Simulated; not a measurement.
# LiCl: states at the band edges and the Seebeck coefficient

LiCl (space group Fm3̄m, No. 225), a = 5.130 Å. Bands from Quantum ESPRESSO (LDA, 22 × 22 × 22 k-points) were interpolated to a fine mesh. The curves assume rigid bands and one relaxation time τ for all carriers.

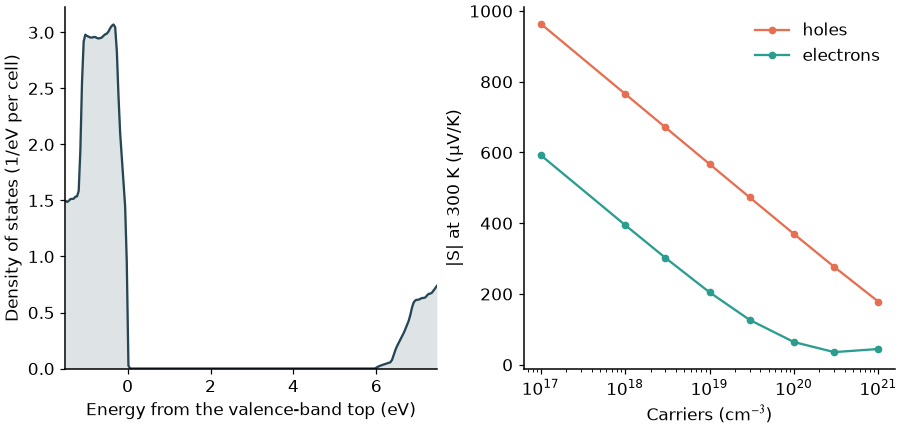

The computed gap is 5.98 eV; gaps from LDA are as a rule too small. Within 0.3 eV of the edges of the gap the cell has 0.61 states below and 0.0089 above, both spins counted. Where an edge holds more states, the same number of carriers leaves the Fermi level further out of the band, so |S| is larger for holes: 370 against 64 µV/K for electrons at 10²⁰ cm⁻³. A crystal with so wide a gap can hardly be doped like this; the curves show what its bands alone would give.

Measured cost of this study's runs, whether or not they are used above (Quantum ESPRESSO's pw.x, LDA, LiCl, 2 atoms, cutoff 74 Ry), all on 4 MPI ranks of Intel Xeon Platinum 8259CL at 2.50GHz (Skylake/Cascade Lake), shared host:

| run | k-mesh | dense mesh | runs | wall time |
| --- | --- | --- | --- | --- |
| SCF | 6×6×6 | – | 1 | 2.7 s |
| SCF | 8×8×8 | – | 1 | 4.4 s |
| states at fixed density | 22×22×22 | 22×22×22 | 1 | 34 s |
| bands at fixed density | – | – | 3 | 3.2 to 23 s each |

Each time is that of one step. Some steps read the files of earlier runs, which need not all be listed here.

[This study's Quantum ESPRESSO runs used version 7.5.]
